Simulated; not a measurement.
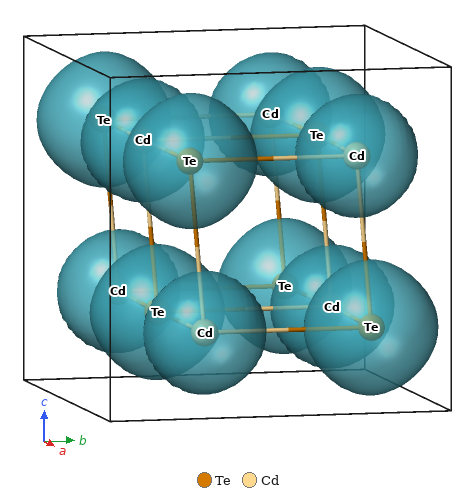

*CdTe. Isosurface of the valence pseudo-density at 0.4 e/Å³ (cyan), seen slightly off an axis. Sticks mark near contacts.*

Space group Cmcm; a structure from a database of computed crystals, not necessarily the ambient phase; computed pressure about −5 GPa in this cell.

These are results of Kohn-Sham DFT of a periodic cell, HSEsol with D4, built-in PAW, not measurements.

```yaml
crystal:
  lattice:
    - [4.31429, 4.35556, 0.00000]
    - [-4.39722, 4.35556, 0.00000]
    - [0.00000, 0.00000, 6.09065]
  atoms:
    - { symbol: Te, position: [0.00000, 0.76614, 0.25000] }
    - { symbol: Te, position: [0.50000, 0.26614, 0.25000] }
    - { symbol: Te, position: [0.00000, 0.23386, 0.75000] }
    - { symbol: Te, position: [0.50000, 0.73386, 0.75000] }
    - { symbol: Cd, position: [0.00000, 0.27703, 0.25000] }
    - { symbol: Cd, position: [0.50000, 0.77703, 0.25000] }
    - { symbol: Cd, position: [0.00000, 0.72297, 0.75000] }
    - { symbol: Cd, position: [0.50000, 0.22297, 0.75000] }
```

Which contacts does the surface bridge?

At this value the density breaks into separate islands; it holds about 85 % of the electrons treated as valence (semicore included). It bridges none of the near contacts. It is pinched off along the sampled Cd–Te (3.03 Å) and Cd–Te (3.16 Å) contacts. On the grid the lowest density along these lines, outside the cores, is 0.23 e/Å³ (Cd–Te, 3.03 Å) and 0.18 e/Å³ (Cd–Te, 3.16 Å).

Does the calculation make it a metal, or give it a gap?

It is metallic or semimetallic at this level of theory: no gap opens.

The HSEsol+D4 single point behind this (4 atoms in its input) took 2.7 min on 2 threads of AMD EPYC 7R13 (Zen 3), with a peak memory of 5.1 GiB. Command: `dft run input.yaml --threads 2 --pin off --max-ram 5632MiB --backend cpu --events-out ev --progress --plain --runs-dir out`. The host was shared, so the time is rough. The program was a development build.
